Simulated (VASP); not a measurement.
# Density of states of SiC

SiC, hexagonal, space group P6₃mc (No. 186); a = 3.058 Å and c = 5.019 Å. Calculated in VASP with the LDA functional (15 × 15 × 8 k-points). The curves are smoothed (Gaussian, σ = 0.1 eV). Projections count the spheres around the atoms, so they don't add up to the total; percentages are shares of the projected part. Zero is the top of the valence band.

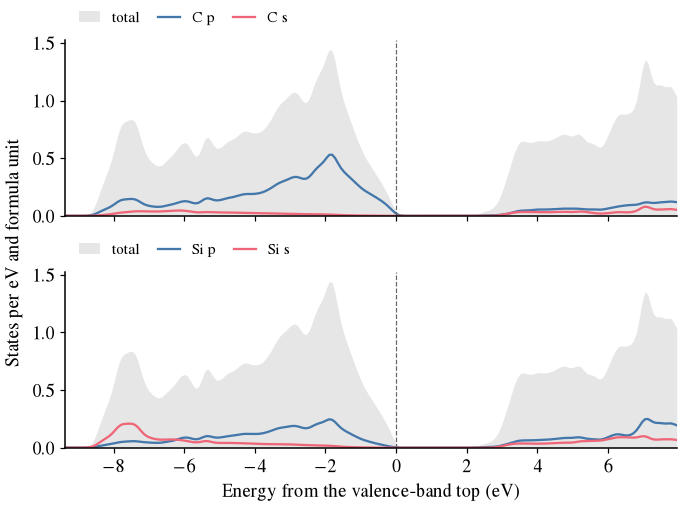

**Read off the gap.** About 2.1 eV.

**What are the highest filled states made of?** Mostly C p (80 %) with Si p (19 %), counted over the uppermost 1 eV.

**Where in the plot is the highest peak of filled states, and what makes it?** Near −1.9 eV; mostly C p (66 %) with Si p (30 %).

LDA as a rule gives too small a gap.

Cost of the run (VASP, SCF and DOS, LDA, SiC, 4 atoms, k-mesh 15×15×8, cutoff 520 eV): 8.8 s of wall time on 4 MPI ranks of Intel Xeon 6975P-C (Granite Rapids), shared host.
